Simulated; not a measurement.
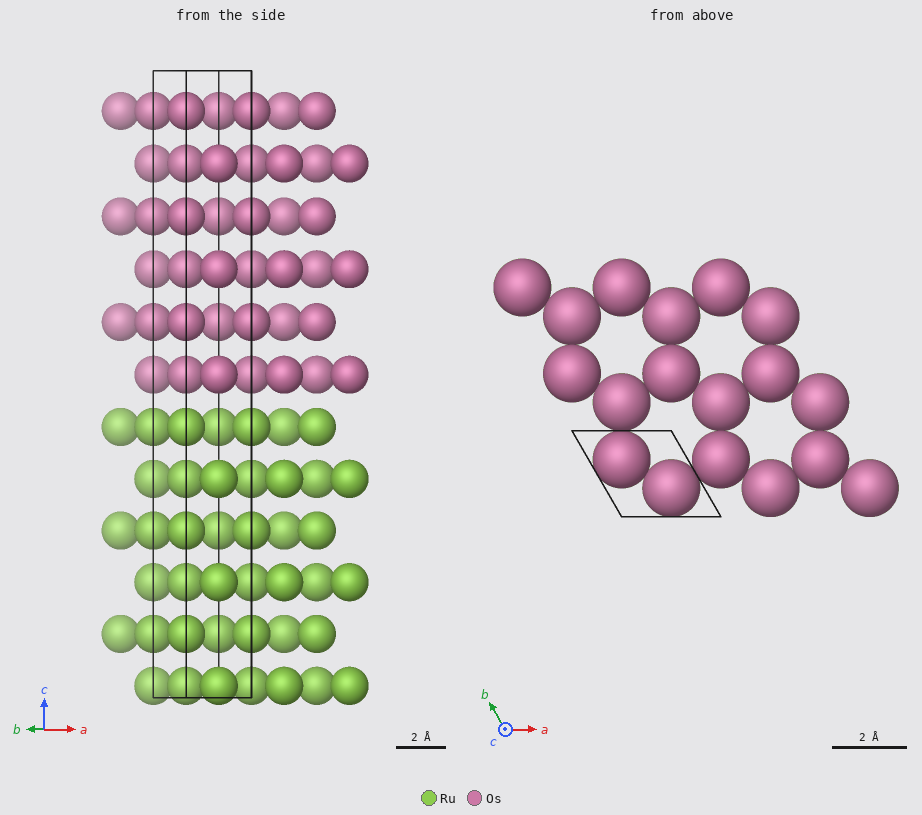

A spheres-only picture of a periodic stack of two materials, seen from the side and from above; the box is the simulation cell in a reduced setting, and 3×3 cells are drawn in the plane (a layer on the cell's face shows at both ends).

Question: Identify both sides of the interface and their planes.

Answer: Ru (0 0 1) (P6_3/mmc, 6 atoms) and Os (0 0 1) (P6_3/mmc, 6 atoms).

Question: Give the in-plane cell and the period of the stack.

Answer: The in-plane vectors are 2.69 and 2.69 Å long, those of Ru, to which Os is strained; the stack repeats after 25.8 Å.

The atoms and the stacking vector were relaxed with DFT PBEsol, scalar-relativistic, plane waves, PAW, the in-plane cell held. The two parents, named as they started, are listed structures, not always the stable forms, and thin layers can change their stacking on relaxation.

Time and hardware: the PBEsol cell relaxation behind this (12 atoms in its input) needed 64 s of wall time on 2 threads of Arm Neoverse V2, with a peak memory of 0.72 GiB. The host was shared, so the time is rough. The program was a development build.
